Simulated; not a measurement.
# Structure of ZnGeP₂

ZnGeP₂, tetragonal, space group I4̄2d (No. 122), with a = 5.422 Å and c = 10.707 Å. The picture shows the structure after relaxing cell and atoms with PBEsol.

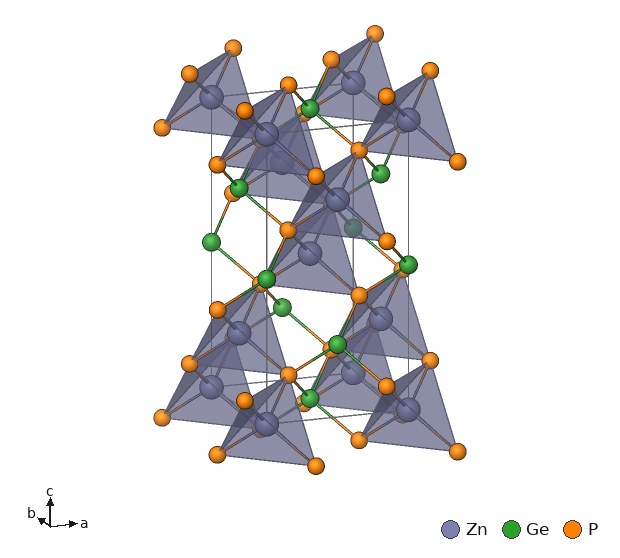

The Zn atoms sit inside the shaded polyhedra. The frame is the conventional cell. Atoms beyond the cell are drawn where they complete the neighbours of those inside.

Each Zn has four P neighbours, 2.34 Å away, at the corners of a tetrahedron. The ZnP₄ tetrahedra share corners with one another. Each Ge is bound to four P. Each P is bound to two Ge and two Zn. Taken together, the bonds run through the whole crystal in three dimensions.

With 4 formula units in a cell of 314.8 Å³ the density is 4.22 g/cm³.

Cost of the run (cell relaxation, PBEsol, ZnGeP2, 8 atoms, k-mesh 6×6×6, cutoff 1142.9 eV): 70 s of wall time on 8 threads of Intel Xeon 6975P-C (Granite Rapids), shared host.
